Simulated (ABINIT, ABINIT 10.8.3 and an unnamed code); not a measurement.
**MgO (Fm-3m): one GW calculation in two programs**

At matched settings, how closely do two programs agree for MgO (Fm-3m)?

Program: ABINIT 10.8.3 and the unnamed code. Level of theory: PBE and many-body steps on it, plane waves. Results are calculated unless marked as measured.

### Step 1. Set-up

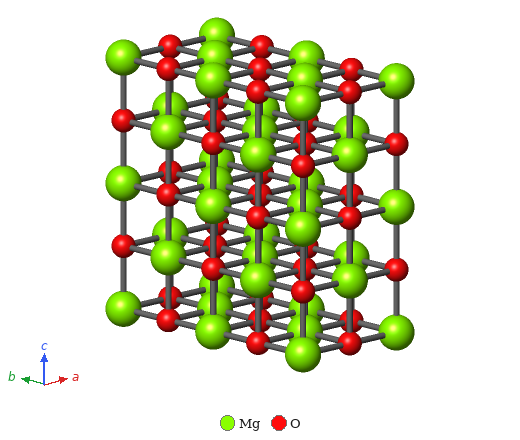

Start, viewed from a free direction; magnesium green, oxygen red. 1×2×2 cells are drawn. This picture shows the conventional cell, with its axes. Some periodic images of atoms are drawn too.

The cell and positions are those that the Materials Project relaxed with its own functionals (PBE, PBE+U or r2SCAN), kept fixed.

### Step 2. Empty states on the mesh, 8×8×8 mesh, 351 bands

This step: ABINIT 10.8.3; DFT, PBE, plane waves, norm-conserving pseudopotentials.

The sums over transitions need many empty states on a uniform mesh; this step solves for them.

The input, run.abi:

```
acell 3*1.0 Angstrom
rprim 
  -0.000000000000 2.097001392700 2.097001392700
  2.097001392700 -0.000000000000 2.097001392700
  2.097001392700 2.097001392700 -0.000000000000
ntypat 2
znucl 12 8
natom 2
typat 1 2
xred 
  0.000000000000 0.000000000000 0.000000000000
  0.500000000000 0.500000000000 0.500000000000
pp_dirpath "pseudos"
pseudos "Mg.upf, O.upf"
ecut 38
ngkpt 8 8 8
nshiftk 1
shiftk 0 0 0
kptopt 1
chksymbreak 0
irdden 1
istwfk *1
nband 351
prtvol 0
optdriver 6
gwr_task "HDIAGO"
paral_kgb 0
occopt 1
indata_prefix "in"
outdata_prefix "out"
tmpdata_prefix "tmp"
```

Started as:

```console
$ OMP_NUM_THREADS=1 mpirun -n 4 abinit run.abi > log
```

The log of the run:

```text
.Version 10.8.3 of ABINIT. v10.8.2 released Aug 2026.

 Symmetries : space group Fm -3 m (#225); Bravais cF (face-center cubic)
[... echo of the input left out ...]
== DATASET  1 ==================================================================
-   mpi_nproc: 4, omp_nthreads: 1 (-1 if OMP is not activated)

--- !DatasetInfo
iteration_state: {dtset: 1, }
dimensions: {natom: 2, nkpt: 29, mband: 351, nsppol: 1, nspinor: 1, nspden: 1, mpw: 1411, }
cutoff_energies: {ecut:  38.0, pawecutdg:  -1.0, }
[...]
Direct band gap semiconductor
 Fundamental gap:     4.895 (eV)
   VBM:     4.841 (eV) at k: [ 0.0000E+00,  0.0000E+00,  0.0000E+00]
   CBM:     9.736 (eV) at k: [ 0.0000E+00,  0.0000E+00,  0.0000E+00]
 Direct gap:         4.895 (eV) at k: [ 0.0000E+00,  0.0000E+00,  0.0000E+00]

== END DATASET(S) ==============================================================
================================================================================

 -outvars: echo values of variables after computation  --------
           etotal      0.0000000000E+00
            nband         351
             nkpt          29
          spgroup         225
 [... the other variables as echoed above ...]

 Calculation completed.
```

The job ended after 22 s (4 MPI ranks of Arm Neoverse V1, shared host; peak memory 0.76 GiB; 88 s of CPU time).

This step gave:

| Quantity | Value |
| --- | --- |
| gap | 4.895 eV |
| k of the valence top | 0, 0, 0 |
| k of the conduction bottom | 0, 0, 0 |
| least direct gap | 4.895 eV |
| k points computed | 29 |
| lowest point of the top converged band, above the valence top | 385.1067 eV |

On this mesh the gap is 4.895 eV.

The density comes from a self-consistent run that is not shown.

### Step 3. Screening, 8×8×8 mesh, 144 bands, screening to 283 eV

The RPA dielectric matrix is built and inverted for each q.

This step: RPA screening on PBE, plane waves, norm-conserving pseudopotentials.

Edit run.abi of step 2 so:

```diff
@@ -20,10 +20,11 @@
 chksymbreak 0
-irdden 1
 istwfk *1
-nband 351
-prtvol 0
-optdriver 6
-gwr_task "HDIAGO"
-paral_kgb 0
 occopt 1
+irdwfk 1
+optdriver 3
+nband 144
+ecuteps 10.4
+inclvkb 2
+awtr 1
+symchi 1
 indata_prefix "in"
```

The log of the run:

```text
.Version 10.8.3 of ABINIT. v10.8.2 released Aug 2026.

 Symmetries : space group Fm -3 m (#225); Bravais cF (face-center cubic)
[... echo of the input left out ...]
== DATASET  1 ==================================================================
-   mpi_nproc: 4, omp_nthreads: 1 (-1 if OMP is not activated)

--- !DatasetInfo
iteration_state: {dtset: 1, }
dimensions: {natom: 2, nkpt: 29, mband: 144, nsppol: 1, nspinor: 1, nspden: 1, mpw: 1411, }
cutoff_energies: {ecut:  38.0, pawecutdg:  -1.0, }
electrons: {nelect:   1.60000000E+01, charge:   0.00000000E+00, occopt:   1.00000000E+00, tsmear:   1.00000000E-02, }

 SCREENING: Calculation of the susceptibility and dielectric matrices

 Based on a program developped by R.W. Godby, V. Olevano, G. Onida, and L. Reining.
 Incorporated in ABINIT by V. Olevano, G.-M. Rignanese, and M. Torrent.
.Using double precision arithmetic ; gwpc =  8

[... cell and pseudopotentials left out ...]
--------------------------------------------------------------------------------

 ==== K-mesh for the wavefunctions ====
 Number of points in the irreducible wedge :    29
[... list of points left out ...]
 Together with 48 symmetry operations and time-reversal symmetry
 yields   512 points in the full Brillouin Zone.

 ==== Q-mesh for the screening function ====
 Number of points in the irreducible wedge :    29
[... list of points left out ...]
 Together with 48 symmetry operations and time-reversal symmetry
 yields   512 points in the full Brillouin Zone.

 setmesh: FFT mesh size selected  =    24x   24x   24
          total number of points  =        13824

 vcoul_init : cutoff-mode = AUXILIARY_FUNCTION
 q-points for optical limit:   1
     1)      0.000010    0.000020    0.000030

- screening: taking advantage of time-reversal symmetry
- Maximum band index for partially occupied states nbvw = 8
- Remaining bands to be divided among processors   nbcw = 136
- Number of bands treated by each node ~34

 Number of electrons calculated from density =   16.0000; Expected =   16.0000
 average of density, n =  0.128557
 r_s =    1.2291
 omega_plasma =   34.5863 [eV]

 calculating chi0 at frequencies [eV] :
  1    0.000000E+00    0.000000E+00
  2    0.000000E+00    3.458631E+01

--------------------------------------------------------------------------------
  q-point number  1        q = ( 0.000000, 0.000000, 0.000000) [r.l.u.]
--------------------------------------------------------------------------------
[... chi0 elements left out ...]
 For q-point:  0.000010 0.000020 0.000030
  dielectric constant =   3.0052
  dielectric constant without local fields =   3.2248

  Average fulfillment of the sum rule on Im[epsilon] for q-point    1 :     83.32  [%]
[... wings left out ...]
  q-point number  2        q = ( 0.125000, 0.000000, 0.000000) [r.l.u.]
--------------------------------------------------------------------------------
[... chi0 elements left out ...]
  Average fulfillment of the sum rule on Im[epsilon] for q-point    2 :     95.98  [%]

 [... 27 further q-points ...]
```

Run time: 8.9 min. Hardware: 4 MPI ranks; peak memory 1.7 GiB.

Numbers from this step:

```yaml
eps_infinity_with_local_fields_on_this_mesh_along_the_program_s_q_direction: 3.005
the_same_without_local_fields: 3.225
plasma_frequency: 34.59 eV
plane_waves_in_the_screening_matrix: 181
```

Local fields lower ε∞ by 7 %.

### Step 4. ABINIT, norm-conserving, Godby-Needs plasmon pole

The self-energy is evaluated for the states that the input lists, and the levels follow from it, in one-shot runs by the linearised quasiparticle equation.

This step: G0W0 on PBE, plane waves, norm-conserving pseudopotentials.

Edit run.abi of step 3 so:

```diff
@@ -23,8 +23,15 @@
 irdwfk 1
-optdriver 3
+optdriver 4
 nband 144
+gwcalctyp 0
+ecutsigx 38
+symsigma 1
+nkptgw 1
+kptgw 
+  0.0000000000 0.0000000000 0.0000000000
+bdgw 
+  6 12
 ecuteps 10.4
-inclvkb 2
-awtr 1
-symchi 1
+irdscr 1
+ppmodel 1
 indata_prefix "in"
```

The log of the run:

```text
.Version 10.8.3 of ABINIT. v10.8.2 released Aug 2026.

 Symmetries : space group Fm -3 m (#225); Bravais cF (face-center cubic)
[... echo of the input left out ...]
== DATASET  1 ==================================================================
-   mpi_nproc: 4, omp_nthreads: 1 (-1 if OMP is not activated)

--- !DatasetInfo
iteration_state: {dtset: 1, }
dimensions: {natom: 2, nkpt: 29, mband: 144, nsppol: 1, nspinor: 1, nspden: 1, mpw: 1411, }
cutoff_energies: {ecut:  38.0, pawecutdg:  -1.0, }
electrons: {nelect:   1.60000000E+01, charge:   0.00000000E+00, occopt:   1.00000000E+00, tsmear:   1.00000000E-02, }

 SIGMA: Calculation of the GW corrections

 Based on a program developped by R.W. Godby, V. Olevano, G. Onida, and L. Reining.
 Incorporated in ABINIT by V. Olevano, G.-M. Rignanese, and M. Torrent.
.Using double precision arithmetic ; gwpc =  8

[... cell and pseudopotentials left out ...]
--------------------------------------------------------------------------------

 ==== K-mesh for the wavefunctions ====
 Number of points in the irreducible wedge :    29
[... list of points left out ...]
 Together with 48 symmetry operations and time-reversal symmetry
 yields   512 points in the full Brillouin Zone.

 ==== Q-mesh for screening function ====
 Number of points in the irreducible wedge :    29
[... list of points left out ...]
 Together with 48 symmetry operations and time-reversal symmetry
 yields   512 points in the full Brillouin Zone.

 vcoul_init : cutoff-mode = AUXILIARY_FUNCTION
 q-points for optical limit:   1
     1)      0.000010    0.000020    0.000030
 setmesh: FFT mesh size selected  =    32x   32x   32
          total number of points  =        32768

 Number of electrons calculated from density =   16.0000; Expected =   16.0000
 average of density, n =  0.128557
 r_s =    1.2291
 omega_plasma =   34.5863 [eV]

 === KS Band Gaps ===
  >>>> For spin  1
   Minimum direct gap =   4.8948 [eV], located at k-point      :   0.0000  0.0000  0.0000
   Fundamental gap    =   4.8948 [eV], Top of valence bands at :   0.0000  0.0000  0.0000
                                       Bottom of conduction at :   0.0000  0.0000  0.0000
 SIGMA fundamental parameters:
 PLASMON POLE MODEL  1
 number of plane-waves for SigmaX                 1411
 number of plane-waves for SigmaC and W            181
 number of plane-waves for wavefunctions          1411
 number of bands                                   144
 number of independent spin polarizations            1
 number of spinorial components                      1
 number of k-points in IBZ                          29
 number of q-points in IBZ                          29
 number of symmetry operations                      48
 number of k-points in BZ                          512
 number of q-points in BZ                          512
 number of frequencies for dSigma/dE                 9
 frequency step for dSigma/dE [eV]                0.25
 number of omega for Sigma on real axis              0
 max omega for Sigma on real axis  [eV]           0.00
 zcut for avoiding poles [eV]                     0.10

 EPSILON^-1 parameters (SCR file):
 dimension of the eps^-1 matrix on file            181
 dimension of the eps^-1 matrix used               181
 number of plane-waves for wavefunctions          1411
 number of bands                                   144
 number of q-points in IBZ                          29
 number of frequencies                               2
 number of real frequencies                          1
 number of imag frequencies                          1

 matrix elements of self-energy operator (all in [eV])

 Perturbative Calculation

--- !SelfEnergy_ee
iteration_state: {dtset: 1, }
kpoint     : [   0.000,    0.000,    0.000, ]
spin       : 1
KS_gap     :    4.895
QP_gap     :    7.247
Delta_QP_KS:    2.352
data: !SigmaeeData |
     Band     E0 <VxcDFT>   SigX SigC(E0)      Z dSigC/dE  Sig(E)    E-E0       E
        6   4.841 -20.153 -25.628   3.615   0.808  -0.238 -21.655  -1.502   3.339
        7   4.841 -20.153 -25.628   3.615   0.808  -0.238 -21.655  -1.502   3.339
        8   4.841 -20.153 -25.628   3.615   0.808  -0.238 -21.655  -1.502   3.339
        9   9.736 -13.562  -8.990  -3.578   0.855  -0.170 -12.712   0.850  10.586
       10  20.877  -9.643  -3.733  -4.674   0.865  -0.156  -8.574   1.069  21.946
       11  20.877  -9.643  -3.733  -4.674   0.865  -0.156  -8.574   1.069  21.946
       12  20.877  -9.643  -3.733  -4.674   0.865  -0.156  -8.574   1.069  21.946

== END DATASET(S) ==============================================================
================================================================================

 -outvars: echo values of variables after computation  --------
           etotal      0.0000000000E+00
            nband         144
             nkpt          29
          spgroup         225
 [... the other variables as echoed above ...]

 Calculation completed.
```

The job ended after 15 s (4 MPI ranks; peak memory 1.4 GiB).

Numbers from this step:

* G0W0 gap on the points computed: 7.247 eV
* starting gap on the mesh: 4.895 eV
* k of the valence top: 0, 0, 0
* k of the conduction bottom: 0, 0, 0
* Z at the valence top: 0.808
* Z at the conduction bottom: 0.855
* least direct G0W0 gap on the computed points: 7.247 eV

The gap on the mesh goes from 4.89 eV to 7.25 eV, a correction of +2.35 eV.

### Step 5. Screening, 8×8×8 mesh, 144 bands, screening to 283 eV

This step: RPA screening on PBE, plane waves, norm-conserving pseudopotentials.

Edit run.abi of step 4 so:

```diff
@@ -23,15 +23,14 @@
 irdwfk 1
-optdriver 4
+optdriver 3
 nband 144
-gwcalctyp 0
-ecutsigx 38
-symsigma 1
-nkptgw 1
-kptgw 
-  0.0000000000 0.0000000000 0.0000000000
-bdgw 
-  6 12
 ecuteps 10.4
-irdscr 1
-ppmodel 1
+inclvkb 2
+awtr 1
+symchi 1
+gwcalctyp 2
+nfreqre 16
+freqremax 40 eV
+nfreqim 8
+spmeth 1
+nomegasf 120
 indata_prefix "in"
```

The log of the run:

```text
.Version 10.8.3 of ABINIT. v10.8.2 released Aug 2026.

 Symmetries : space group Fm -3 m (#225); Bravais cF (face-center cubic)
[... echo of the input left out ...]
== DATASET  1 ==================================================================
-   mpi_nproc: 4, omp_nthreads: 1 (-1 if OMP is not activated)

--- !DatasetInfo
iteration_state: {dtset: 1, }
dimensions: {natom: 2, nkpt: 29, mband: 144, nsppol: 1, nspinor: 1, nspden: 1, mpw: 1411, }
cutoff_energies: {ecut:  38.0, pawecutdg:  -1.0, }
electrons: {nelect:   1.60000000E+01, charge:   0.00000000E+00, occopt:   1.00000000E+00, tsmear:   1.00000000E-02, }

 SCREENING: Calculation of the susceptibility and dielectric matrices

 Based on a program developped by R.W. Godby, V. Olevano, G. Onida, and L. Reining.
 Incorporated in ABINIT by V. Olevano, G.-M. Rignanese, and M. Torrent.
.Using double precision arithmetic ; gwpc =  8

[... cell and pseudopotentials left out ...]
--------------------------------------------------------------------------------

 ==== K-mesh for the wavefunctions ====
 Number of points in the irreducible wedge :    29
[... list of points left out ...]
 Together with 48 symmetry operations and time-reversal symmetry
 yields   512 points in the full Brillouin Zone.

 ==== Q-mesh for the screening function ====
 Number of points in the irreducible wedge :    29
[... list of points left out ...]
 Together with 48 symmetry operations and time-reversal symmetry
 yields   512 points in the full Brillouin Zone.

 setmesh: FFT mesh size selected  =    24x   24x   24
          total number of points  =        13824

 vcoul_init : cutoff-mode = AUXILIARY_FUNCTION
 q-points for optical limit:   1
     1)      0.000010    0.000020    0.000030

- screening: taking advantage of time-reversal symmetry
- Maximum band index for partially occupied states nbvw = 8
- Remaining bands to be divided among processors   nbcw = 136
- Number of bands treated by each node ~34

 Number of electrons calculated from density =   16.0000; Expected =   16.0000
 average of density, n =  0.128557
 r_s =    1.2291
 omega_plasma =   34.5863 [eV]

 calculating chi0 at frequencies [eV] :
  1    0.000000E+00    0.000000E+00
  2    2.666667E+00    0.000000E+00
  3    5.333333E+00    0.000000E+00
[...]
23    0.000000E+00    8.808531E+01
 24    0.000000E+00    1.240251E+02

--------------------------------------------------------------------------------
  q-point number  1        q = ( 0.000000, 0.000000, 0.000000) [r.l.u.]
--------------------------------------------------------------------------------
[... chi0 elements left out ...]
  [... further frequencies ...]

 No. of calculated frequencies >  15, stop printing
 For q-point:  0.000010 0.000020 0.000030
  dielectric constant =   3.0416
  dielectric constant without local fields =   3.2660

  Average fulfillment of the sum rule on Im[epsilon] for q-point    1 :     83.32  [%]
[... wings left out ...]
  q-point number  2        q = ( 0.125000, 0.000000, 0.000000) [r.l.u.]
--------------------------------------------------------------------------------
[... chi0 elements left out ...]
  [... further frequencies ...]

 No. of calculated frequencies >  15, stop printing
  Average fulfillment of the sum rule on Im[epsilon] for q-point    2 :     95.99  [%]

 [... 27 further q-points ...]
```

Run time: 16 min. Hardware: 4 MPI ranks; peak memory 1.8 GiB; 65 min of CPU time.

This step gave:

| Item | Value |
| --- | --- |
| ε∞ with local fields, on this mesh, along the program's q direction | 3.042 |
| the same without local fields | 3.266 |
| plasma frequency | 34.59 eV |
| plane waves in the screening matrix | 181 |

[end of part 1 of 2]

[Paths, hosts, dates, memory and timing lines, banners, echoed tables and standing remarks are left out of the program output.]

[Logs are printed without paths, hosts, clocks, repeated set-up lines and the standing remarks that a program may print on its own settings, such as how far it seeks lower states.]

[Runs of the session that timed out or met a known fault of the program may be left out.]

[Hosts, paths, dates, database ids (printed as entryN), source tags and the programs' standing remarks are cut or masked in the printed files.]

[G0W0 gaps are taken among the corrected bands and points alone; a level outside them can change the order at an edge.]

[Where the unnamed code stands beside ABINIT at settings called matched, ABINIT's density can come from a denser mesh and the files from another edition; pairs whose starting gaps differed by over 0.03 eV were left out, so agreement reads better than it is.]
